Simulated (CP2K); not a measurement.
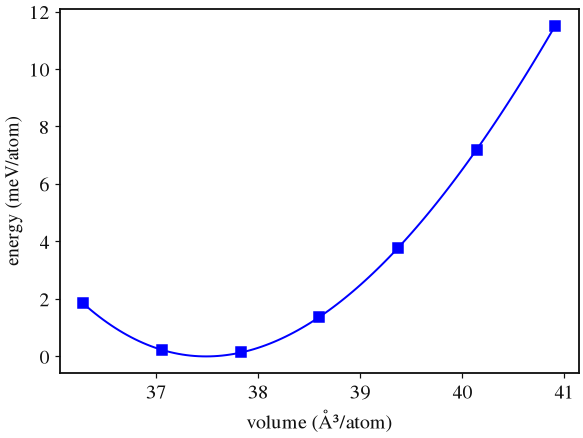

The plot gives the computed energy against volume.

Calculation (CP2K 2026.2): DFT in Gaussian orbitals with a plane-wave density, no spin polarisation; energies at scaled volumes of the given cell, shape and fractions fixed, counted from the fit's minimum, third-order Birch-Murnaghan fit. Level: PBEsol.

**For which of these solids was it computed?**
A. Cu₃Pd, Pm-3m (No. 221)
B. CsAu, Pm-3m (No. 221)
C. CaSe, Fm-3m (No. 225)

B, CsAu: energy from 0.14 meV/atom to 11.50 meV/atom, V0 37.49 Å³/atom, B0 14.2 GPa. The others give: CaSe, energy from 0.10 meV/atom to 15.61 meV/atom, V0 25.7 Å³/atom, B0 50.8 GPa; Cu₃Pd, energy from 0.06 meV/atom to 36.74 meV/atom, V0 12.35 Å³/atom, B0 181 GPa.

For CsAu, limits of the calculation: spin-orbit coupling left out, heavy elements.

Timing: 3 timed runs behind this (PBEsol equation of state; inputs of 2 to 4 atoms) took 2.7 to 13 min of wall time each, on 1 to 2 threads of various AMD EPYC and Intel Xeon processors. The hosts were shared with other jobs, which can slow a run.
